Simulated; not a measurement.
# Au_Zn (+1) in a 72-atom cell of ZnO (P6_3mc), part 2 of 2

Aim: the structure, spin and electronic states of Au_Zn in ZnO (P6_3mc) with charge +1. The model is a cell of 72 host atoms with 1 Zn taken out and 1 Au put in.

Plane-wave PAW DFT, r2SCAN; relaxation and single points of a defect supercell at fixed charge in a uniform background.

So far: Set-up; Geometry, r2SCAN.

## Step 2: Geometry, r2SCAN (continued)

Level of this step: plane-wave PAW DFT, r2SCAN; relaxation of all atoms of a defect supercell at fixed charge in a uniform background; PAW set soft_1.

Step by step:

| step | energy less that of the first step (eV) | largest force component (eV/Å) |
| --- | --- | --- |
| 1 | 0.0000 | 4.0565 |
| 2 | -1.9197 | 1.0439 |
| 3 | -2.5458 | 0.3462 |
| 4 | -2.6223 | 0.3523 |
| 5 | -2.6506 | 0.0806 |
| 6 | -2.6550 | 0.0250 |
| 7 | -2.6555 | 0.0102 |

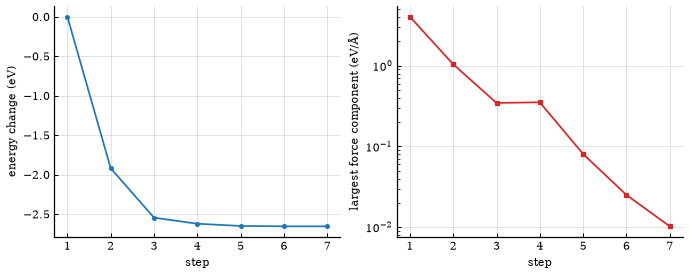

Energy and largest force along the relaxation.

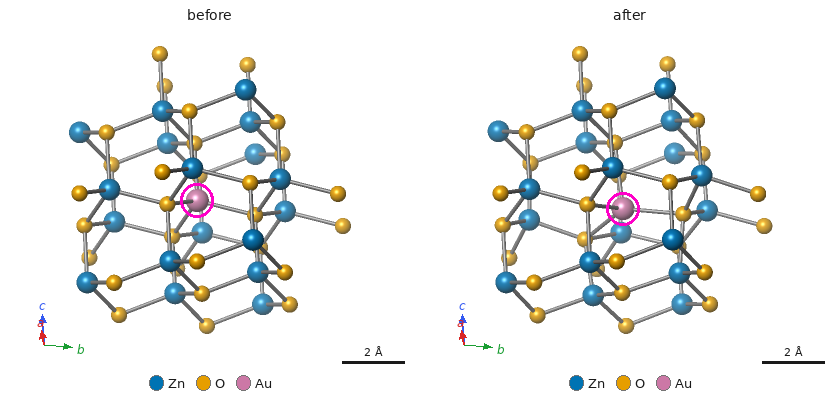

Before and after: the atoms that start within 5 Å of the centre. Au38, which moves most, is ringed if it is among them.

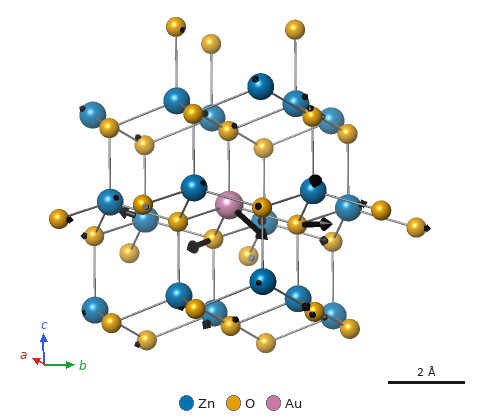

Displacements in the relaxation from the typed sites near the centre, exaggerated, the mean shift taken out; the longest in the cell stands for 0.40 Å.

The atoms that moved most (Å, from the sites as typed, ahead of the random displacement, the mean shift of all atoms taken out):

| atom | dx | dy | dz | length |
| --- | --- | --- | --- | --- |
| Au38 | -0.301 | 0.171 | -0.198 | 0.399 |
| O11 | -0.188 | -0.242 | -0.032 | 0.308 |
| O43 | 0.114 | 0.282 | -0.027 | 0.305 |
| Zn6 | 0.018 | -0.157 | 0.063 | 0.170 |
| Zn70 | 0.144 | 0.064 | 0.064 | 0.170 |
| Zn9 | -0.035 | -0.057 | -0.059 | 0.089 |
| Zn41 | 0.031 | 0.056 | -0.054 | 0.084 |
| O19 | 0.068 | -0.041 | 0.000 | 0.079 |

The largest force component ends at 0.0102 eV/Å, within the tolerance of 0.02 eV/Å. The energy fell by 2.66 eV, counted from the randomly displaced start.

Neighbours of Au38 at the end:

| atom | distance (Å) |
| --- | --- |
| O11 | 2.071 |
| O43 | 2.073 |
| O40 | 2.223 |
| O35 | 2.241 |
| Zn14 | 3.012 |
| Zn46 | 3.016 |
| O36 | 3.018 |
| Zn41 | 3.041 |
| Zn9 | 3.043 |

## Step 3: Single point

The relaxed structure is kept and the sampling changed to a 2×2×2 shifted mesh. This run also reports how far each state near the gap is spread, and the spin density at the nuclei.

The sampling is now a 2×2×2 shifted mesh.

The input, qp1_M2.point/input.yaml:

```yaml
crystal:
  checkpoint: "../qp1_M2.relax.run"
  host: checkpoint
total_charge: 1
basis:
  ecutwfc: 500
  xc_grid: 2
hamiltonian:
  xc: r2scan
  pseudopotentials: { kind: paw, paw: { folder: soft_1 } }
kpoints:
  mp_grid: { grid: [2, 2, 2], shift: [0.5, 0.5, 0.5] }
magnetization:
  spin_polarized: true
  initial_magnetization: 2
  spin_locking: { lock_magnetization: hard }
scf:
  occupations: { method: fermi_dirac, width: 0.01 }
  max_iter: 100
output:
  forces: true
  eigenvalues: true
  charged_corrections:
    epsilon: [5.3, 5.3, 5.34]
    static_epsilon: [10.07, 10.07, 10.93]
    defect_position: [0.444444, 0.555556, 0.500209]
  eigenstates: { localisation: true }
  populations: true
  efg: {}
checkpoint:
  read: "../qp1_M2.relax.run"
  write: "../qp1_M2.point.run"
  compress: false
  write_wavefunctions: false
  write_every: 100000
```

Run with:

```bash
dft run input.yaml --threads 4 --pin off --max-ram 15073MiB --backend cpu --events-out ev --progress --plain --runs-dir out
```

Numbers of over 12 decimals in the logs are rounded to 6 here.

Output:

```text
[...]
crystal.checkpoint: the structure is that of <dir>, a `relax` run, at its step 7: its result, under r2scan at a charge of 1 e; 72 atoms read, 0 with a starting moment; crystal.structure_sha256 for this input is
Au: output.efg is read without spin–orbit coupling, which moves field gradients at and beside such atoms by some per cent and up to a factor of two; PAW files take it under magnetization.noncollinear and magnetization.spin_orbit
[...]
Crystal: 72 atoms, lattice volume = 850.248 Å³
Basis set: ecut = 500 eV, 21561 PW (Γ), exchange–correlation on 144×144×160 points (8 copies of the dense FFT grid, shifted against one another)
Bands: 400, of which v1, the nominal top of the filled ones, is band 327 counted from 1 (326 counted from 0)
Symmetry: 1 space group operations
[...]
k-points: 4 of 8 (time reversal used)
[...]
Stability of the state it starts from, as read at its close in the collinear treatment: not read, because the mixer in use, unlike msr1, does not test its closes by its own steps (another_mixer); its run was given moments
Starting moments: Σ|m| = 2 μB on 72 of 72 sites; this step starts from the density that it was given
[...]
SCF iter  10: F=-150059.139797 eV  HF=-150059.139797 eV  |F-HF|=9.40e-9  |Δ(HF+E_count)|=   7.57e-9  Δρ=1.59e-6 (↑1.53e-6 ↓1.59e-6)  dr2=4.76e-8  dr2_τ=6.49e-10  dr2_m=3.71e-10  M=2.000 μB ∫|m|=2.285 μB  ethr=1.52e-11  ⟨swp⟩=3.0  Hψ=8462  notcnv=0
SCF 1 converged in 10 iterations: F = -150059.139797 eV  dr2 = 4.76e-8
[...]
this state was not tested for a lower state beside it, because the mixer in use, unlike msr1, does not test its closes by its own steps (another_mixer; see scf.mixing.algorithm and scf.lower_state_search)
SCF converged after 10 iterations
Magnetization: 2.0000 μB (328.0000 up, 326.0000 down)
Absolute magnetization: 2.2922 μB (∫|ρ↑−ρ↓|, with the PAW one-centre terms)
[...]
Per-site moments (μB) at R_I (Å): [(0.000986153, 0.809677), (0.00119814, 0.809540), (0.00428502, 0.803434), [... 69 left out ...]
Free energy (F): -150059.139797 eV
[...]
Internal energy: -150059.139491 eV  (E = F + TS)
E sigma→0 (E₀):  -150059.139644 eV
Entropy (-TS):   -0.000306 eV (-0.004 meV/atom)
Fermi energy:    7.246814 (↑ 8.123132, ↓ 7.246802) eV
[...]
--- Forces (eV/Å), atoms counted from 1 ---
  atom   1  Zn    -0.01378406     0.00525315     0.01027927
  atom   2  Zn     0.00677173    -0.00549169     0.01074667
  [... 8 atoms left out ...]
  atom  11  O      0.01284432     0.05786397    -0.02427440
  [... 18 atoms left out ...]
  atom  30  Zn     0.00942960    -0.00882656     0.00773876
  [... 2 atoms left out ...]
  atom  33  Zn    -0.00072240     0.00183978     0.00005527
  [... 1 atom left out ...]
  atom  35  O     -0.00584389    -0.00119425    -0.01126349
  atom  36  O     -0.00145830     0.00587512    -0.00122404
  atom  37  Zn    -0.00780797     0.00285247     0.00033412
  atom  38  Au     0.01230906     0.00219838     0.00190025
  [... 1 atom left out ...]
  atom  40  O      0.00365409     0.00161301     0.01109501
  [... 2 atoms left out ...]
  atom  43  O     -0.04604679    -0.04527755    -0.02687943
  [... 18 atoms left out ...]
  atom  62  Zn     0.01802819    -0.00464763     0.00480275
  [... 10 atoms left out ...]
  max |Σ_I F_I| component: 1.59e-2 eV/Å
--- PAW observables at the nuclei: V_zz in 10²¹ V/m², potentials from the cell's mean, atoms counted from 1 ---
  [... 20 lines on atoms farther from the defect left out ...]
  atom  11  O  V_zz =    +5.124975   η = 0.0818   by run symmetry: allowed
            electrostatic potential = -623.633613 V   contact ρ = 2156.658264 e/Å³   contact ρ_s (e/Å³): all electrons +0.253089, valence +0.512772
  [... 36 lines on atoms farther from the defect left out ...]
  atom  30  Zn V_zz =    +1.547890   η = 0.8469   by run symmetry: allowed
[...]
atom  33  Zn V_zz =    +2.821803   η = 0.2623   by run symmetry: allowed
[...]
atom  35  O  V_zz =    +9.721785   η = 0.0015   by run symmetry: allowed
[...]
atom  36  O  V_zz =    -0.640769   η = 0.5743   by run symmetry: allowed
[...]
atom  37  Zn V_zz =    +1.982308   η = 0.8603   by run symmetry: allowed
[...]
atom  38  Au V_zz =   -32.866083   η = 0.6855   by run symmetry: allowed
[...]
atom  40  O  V_zz =    +9.692440   η = 0.0022   by run symmetry: allowed
[...]
atom  43  O  V_zz =    +5.150040   η = 0.1095   by run symmetry: allowed
[...]
atom  62  Zn V_zz =    +1.557958   η = 0.8684   by run symmetry: allowed
[...]
F Makov-Payne    = n/a  (the rows are of the electrons' constant alone; dft place-levels tells what screens the charge)
[...]
--- Band table (eV; the first three rows and the last of 8) ---
[...]
[... further k-points left out ...]
--- Löwdin populations: 72 sites ---
  site symbol       q [e]    m [muB]
     0     Zn     10.5111     0.0004
     1     Zn     10.5127     0.0005
  [... 8 atoms left out ...]
    10      O      7.1506     0.1615
  [... 18 atoms left out ...]
    29     Zn     10.5009     0.0061
  [... 2 atoms left out ...]
    32     Zn     10.5079     0.0031
  [... 1 atom left out ...]
    34      O      7.0979     0.3748
    35      O      7.2891     0.0304
    36     Zn     10.5056     0.0043
    37     Au     17.9249     0.6296
  [... 1 atom left out ...]
    39      O      7.0938     0.3739
  [... 2 atoms left out ...]
    42      O      7.1508     0.1622
  [... 18 atoms left out ...]
    61     Zn     10.5008     0.0062
  [... 10 atoms left out ...]
  spilling = 0.008957 (of n_electrons = 654.000000)
```

Wall time 7.7 min (4 threads of Arm Neoverse V1, shared host); peak memory 8.4 GiB.

Under r2SCAN at a 2×2×2 shifted mesh the largest force component on this structure is 0.06 eV/Å.

From eigenstates.tsv, first k-point; energies on the run's zero. The participation number counts the atoms that a state is spread over, of 72; bands count from 0.

| spin | band | energy (eV) | occupation | participation | largest share on | share |
| --- | --- | --- | --- | --- | --- | --- |
| down | 320 | 6.663 | 1.00 | 51.8 | O4 | 0.05 |
| down | 321 | 6.734 | 1.00 | 50.9 | O63 | 0.04 |
| down | 322 | 6.752 | 1.00 | 54.8 | O39 | 0.04 |
| down | 323 | 6.817 | 1.00 | 41.3 | Au38 | 0.08 |
| down | 324 | 6.911 | 1.00 | 54.2 | O55 | 0.03 |
| down | 325 | 6.957 | 1.00 | 54.9 | O71 | 0.03 |
| down | 326 | 7.337 | 0.00 | 6.0 | Au38 | 0.31 |
| down | 327 | 7.713 | 0.00 | 5.5 | Au38 | 0.37 |
| down | 328 | 9.778 | 0.00 | 66.4 | Au38 | 0.04 |
| down | 329 | 10.588 | 0.00 | 49.1 | Au38 | 0.06 |
| down | 330 | 10.672 | 0.00 | 59.6 | Zn22 | 0.03 |
| up | 322 | 6.714 | 1.00 | 53.8 | O63 | 0.04 |
| up | 323 | 6.729 | 1.00 | 55.6 | O56 | 0.03 |
| up | 324 | 6.755 | 1.00 | 54.3 | Au38 | 0.05 |
| up | 325 | 6.819 | 1.00 | 28.5 | Au38 | 0.13 |
| up | 326 | 6.904 | 1.00 | 56.7 | O51 | 0.03 |
| up | 327 | 6.965 | 1.00 | 60.0 | O55 | 0.03 |
| up | 328 | 9.713 | 0.00 | 59.8 | Au38 | 0.05 |
| up | 329 | 10.471 | 0.00 | 39.6 | Au38 | 0.09 |
| up | 330 | 10.648 | 0.00 | 59.4 | Zn22 | 0.03 |
| up | 331 | 10.868 | 0.00 | 62.7 | Zn13 | 0.03 |
| up | 332 | 11.436 | 0.00 | 55.0 | Au38 | 0.04 |

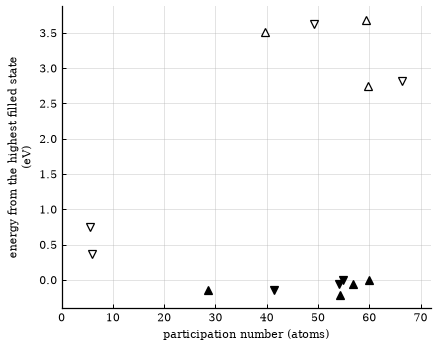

States next to the filling edge at the first k-point: energy against spread. Filled marks are occupied, open marks empty; triangles up and down are the spins.

Under r2SCAN at the first k-point of a 2×2×2 shifted mesh, the highest filled state is spin up, spread over 60 of 72 atoms, and the lowest empty one, 0.37 eV above it, is spin down, spread over 6 of 72 atoms.

Löwdin populations of the atoms near the centre, and their excess over far atoms of the same element, which can also hold differences between inequivalent host sites (the log counts sites from 0):

| atom | distance from the centre (Å) | electrons | excess |
| --- | --- | --- | --- |
| Au38 | 0.40 | 17.925 | - |
| O35 | 1.96 | 7.098 | -0.210 |
| O40 | 2.00 | 7.094 | -0.214 |
| O11 | 2.25 | 7.151 | -0.157 |
| O43 | 2.26 | 7.151 | -0.157 |
| Zn37 | 3.20 | 10.506 | -0.008 |
| O36 | 3.20 | 7.289 | -0.019 |
| Zn30 | 3.21 | 10.501 | -0.013 |

The largest moments in the atoms' spheres: Au38 0.54, O35 0.31, O40 0.31, O43 0.13, O11 0.13, O36 0.03 μB.

Isotropic hyperfine couplings from the contact spin densities (Fermi contact term with core polarisation, no dipolar part), the largest:

| atom | isotope | distance from the centre (Å) | contact spin density (e/Å³) | A (MHz) |
| --- | --- | --- | --- | --- |
| O40 | 17O | 2.00 | 0.855 | -38.4 |
| O35 | 17O | 1.96 | 0.790 | -35.5 |
| O43 | 17O | 2.26 | 0.255 | -11.4 |
| O11 | 17O | 2.25 | 0.253 | -11.4 |
| O36 | 17O | 3.20 | 0.166 | -7.5 |
| Zn33 | 67Zn | 3.23 | -0.305 | -6.3 |
| Zn62 | 67Zn | 3.21 | -0.301 | -6.3 |
| Zn30 | 67Zn | 3.21 | -0.300 | -6.2 |
| Zn13 | 67Zn | 3.24 | -0.262 | -5.4 |
| Zn45 | 67Zn | 3.25 | -0.260 | -5.4 |

From the caveats of place-levels on the r2SCAN run of this state at a 2×2×2 shifted mesh, each cut to its opening words:

- charge +1 (2 μB): flagged: stability check not made

## Step 4: Summary of results

| Property | Result |
| --- | --- |
| charge | +1 |
| total moment | 2.00 μB, locked in the input |
| energy over the lowest state of this charge, uncorrected | 0.05 eV |
| energy gained in the first finished relaxation of this state as set up | 2.66 eV, from the randomly displaced start |
| largest displacement from the ideal sites | 0.40 Å |
| neighbours of Au38 | O 2.07, O 2.07, O 2.22, O 2.24, Zn 3.01, Zn 3.02, O 3.02, Zn 3.04, Zn 3.04 Å |
| move of Au38 off its site | 0.40 Å |
| highest filled state at the first k-point | spin up, spread over 60 of 72 atoms |
| lowest empty state at the first k-point | 0.37 eV above it, spin down, spread over 6 of 72 atoms |
| largest moment in an atom's sphere | 0.54 μB on Au38 |

In words: At charge +1 the cell relaxes by 2.66 eV from its start (a figure that depends in part on that start) in its first finished relaxation; after the last one (r2SCAN) atoms stand up to 0.40 Å from the ideal sites; at the first k-point the highest filled state is spread over 60 of 72 atoms and the lowest empty one lies 0.37 eV above it. place-levels (r2SCAN) holds charge +1 at 0 μB (lowest) and 2 μB (0.06 eV over the lowest), and puts (+1/0) at -0.05 eV (with band filling) above the valence top, with a gap of 1.23 eV. Another run of this charge, with another spin or start, lies 0.05 eV lower under r2SCAN at a 2×2×2 shifted mesh, a margin that sampling or further relaxation can turn. The energy fell by 2.655 eV from the randomly displaced start; against the sites as typed, Au38 ends farthest off, by 0.40 Å, once the mean shift is taken out. Keep in mind: r2SCAN makes the gap too small and tends to spread out bound carriers; spin–orbit coupling, which can matter with heavy atoms, is left out.

[Logs are printed without paths, hosts, clocks, repeated set-up lines and the standing remarks that a program may print on its own settings, such as how far it seeks lower states.]

[Hosts, paths, dates, database ids (printed as entryN), source tags and the programs' standing remarks are cut or masked in the printed files.]

[A defect's name tells the site on which it was built; relaxed atoms can leave that site.]

[For some hosts the program warned that the k-mesh of the response run may be too coarse for force constants and the static dielectric constant; such warnings are not shown here.]
